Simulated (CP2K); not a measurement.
**COF2 (carbonyl fluoride) at PBE0/TZV2P-MOLOPT-PBE0-GTH (core potential)**

We compute a single-point energy of COF2 (carbonyl fluoride). 

The calculation is run with CP2K 2026.2.

1 further run of the same task is left out (set aside as unsound or not needed).

**What was measured.**

NIST CCCBDB quotes, for the gas: dipole moment 0.95 D.

The results are compared with them further down.

## Step 1: The structure to begin with

The species is COF2 (4 atoms), meant as a singlet with charge 0. SMILES: `O=C(F)F`. The coordinates come from a PBE0-D4/def2-TZVP relaxation.

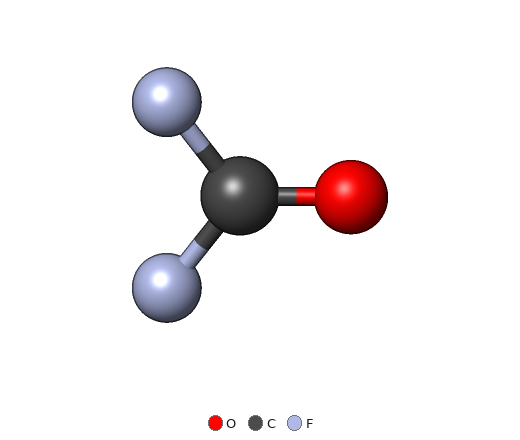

Viewed from a chosen angle; oxygen red, carbon dark grey, fluorine light blue.

## Step 2: The energy at PBE0/TZV2P-MOLOPT-PBE0-GTH (core potential)

molecule.xyz

```xyz
4

O     -1.242660    -0.157400     0.153910
C     -0.091830    -0.011630     0.011370
F      0.845490    -0.826670     0.424670
F      0.488990     0.995700    -0.589960
```

calc.inp

```
&GLOBAL
    PROJECT calc
    RUN_TYPE ENERGY
    PRINT_LEVEL MEDIUM
&END GLOBAL
&FORCE_EVAL
    METHOD QUICKSTEP
    &DFT
        BASIS_SET_FILE_NAME BASIS_MOLOPT_UZH
        BASIS_SET_FILE_NAME BASIS_ADMM_UZH
        POTENTIAL_FILE_NAME POTENTIAL_UZH
        CHARGE 0
        MULTIPLICITY 1
        # Quickstep
        &QS
            METHOD GPW
            EPS_DEFAULT 1.0E-10
        &END QS
        # real-space grids
        &MGRID
            CUTOFF 400
            REL_CUTOFF 50
            NGRIDS 4
        &END MGRID
        # isolated system
        &POISSON
            PERIODIC NONE
            POISSON_SOLVER WAVELET
        &END POISSON
        &SCF
            SCF_GUESS ATOMIC
            EPS_SCF 1.0E-06
            MAX_SCF 100
            ADDED_MOS 10
            &DIAGONALIZATION
                ALGORITHM STANDARD
            &END DIAGONALIZATION
            &MIXING
                METHOD DIRECT_P_MIXING
                ALPHA 0.4
            &END MIXING
        &END SCF
        &XC
            &XC_FUNCTIONAL
                &PBE
                    SCALE_X 0.75
                    SCALE_C 1.0
                &END PBE
            &END XC_FUNCTIONAL
            &HF
                FRACTION 0.25
                &SCREENING
                    EPS_SCHWARZ 1.0E-09
                    SCREEN_ON_INITIAL_P F
                &END SCREENING
                &INTERACTION_POTENTIAL
                    POTENTIAL_TYPE COULOMB
                &END INTERACTION_POTENTIAL
                &MEMORY
                    MAX_MEMORY 1050
                &END MEMORY
            &END HF
        &END XC
        &AUXILIARY_DENSITY_MATRIX_METHOD
            ADMM_TYPE ADMMS
            EXCH_CORRECTION_FUNC PBEX
        &END AUXILIARY_DENSITY_MATRIX_METHOD
        # extra output
        &PRINT
            &MOMENTS
                PERIODIC F
                REFERENCE COM
                MAX_MOMENT 1
            &END MOMENTS
            &MO ON
                ENERGIES T
                OCCUPATION_NUMBERS T
                NDIGITS 6
                &EACH
                    QS_SCF 0
                &END EACH
                ADD_LAST NUMERIC
            &END MO
            &HIRSHFELD OFF
            &END HIRSHFELD
        &END PRINT
    &END DFT
    &SUBSYS
        &CELL
            ABC [angstrom] 12.1 12.1 12.1
            PERIODIC NONE
        &END CELL
        &TOPOLOGY
            COORD_FILE_NAME molecule.xyz
            COORD_FILE_FORMAT XYZ
            &CENTER_COORDINATES
            &END CENTER_COORDINATES
        &END TOPOLOGY
        &KIND O
            BASIS_SET ORB TZV2P-MOLOPT-PBE0-GTH-q6
            BASIS_SET AUX_FIT admm-tzp-q6
            POTENTIAL GTH-PBE0-q6
        &END KIND
        &KIND C
            BASIS_SET ORB TZV2P-MOLOPT-PBE0-GTH-q4
            BASIS_SET AUX_FIT admm-tzp-q4
            POTENTIAL GTH-PBE0-q4
        &END KIND
        &KIND F
            BASIS_SET ORB TZV2P-MOLOPT-PBE0-GTH-q7
            BASIS_SET AUX_FIT admm-tzp-q7
            POTENTIAL GTH-PBE0-q7
        &END KIND
    &END SUBSYS
&END FORCE_EVAL
```

Command:

```
$ OMP_NUM_THREADS=1 cp2k.psmp -i calc.inp -o calc.out
```

What it wrote:

```text
CP2K| version string:                                       CP2K version 2026.2
[...]
 GLOBAL| Method name                                                        CP2K
[...]
 GLOBAL| Run type                                                         ENERGY
[...]
 DFT| Spin restricted Kohn-Sham (RKS) calculation                            RKS
 DFT| Multiplicity                                                             1
[...]
 DFT| Charge                                                                   0
[...]
 FUNCTIONAL| PBE:
 QS| Method:                                                                 GPW
[...]
 QS| Density cutoff [a.u.]:                                                200.0
[...]
 QS| Relative density cutoff [a.u.]:                                        25.0
[...]
                             - Atoms:                                          4
[...]
                             - Spherical basis functions:                    116
[...]
 Number of electrons:                                                         24
[...]
     1 P_Mix/Diag. 0.40E+00    9.3     2.40978976       -67.3282849114 -6.73E+01
[...]
    15 DIIS/Diag.  0.18E-05    7.2     0.00000057       -70.0869252905 -3.38E-11
  *** SCF run converged in    15 steps ***
[...]
  Overlap energy of the core charge distribution:               0.00000161332676
  Self energy of the core charge distribution:               -185.62203725718567
  Core Hamiltonian energy:                                     52.23630283398916
  Hartree energy:                                              77.75520886184536
  Exchange-correlation energy:                                -11.09603668665715
  Hartree-Fock Exchange energy:                                -3.36036465584021
  Total energy:                                               -70.08692529052175
[...]
                     Mulliken Population Analysis
 #  Atom  Element  Kind  Atomic population                           Net charge
       1     O        1          6.153648                             -0.153648
       2     C        2          3.472215                              0.527785
       3     F        3          7.187120                             -0.187120
       4     F        3          7.187017                             -0.187017
 # Total charge                             24.000000                 -0.000000
[...]
  Dipole moment [Debye]
    X=  0.1100941E+01 Y=  0.1394199E+00 Z= -0.1363950E+00  Total=      1.1180840
 ENERGY| Total FORCE_EVAL ( QS ) energy [hartree]            -70.086925290521748
[...]
```

Run time: 1.9 min. Hardware: 1 thread of Arm Neoverse N1, shared host; peak memory 1.5 GiB.

## Step 3: Summary of results

Level: PBE0/TZV2P-MOLOPT-PBE0-GTH (core potential).

| quantity | value |
| --- | --- |
| total energy | -70.08693 Eh |
| dipole moment | 1.12 D |
| HOMO energy | -10.32 eV |
| LUMO energy | -0.43 eV |
| HOMO–LUMO gap | 9.90 eV |

In words: The measured dipole moment is 0.95 D (NIST CCCBDB); the computed value is 0.17 D (18 %) too high.
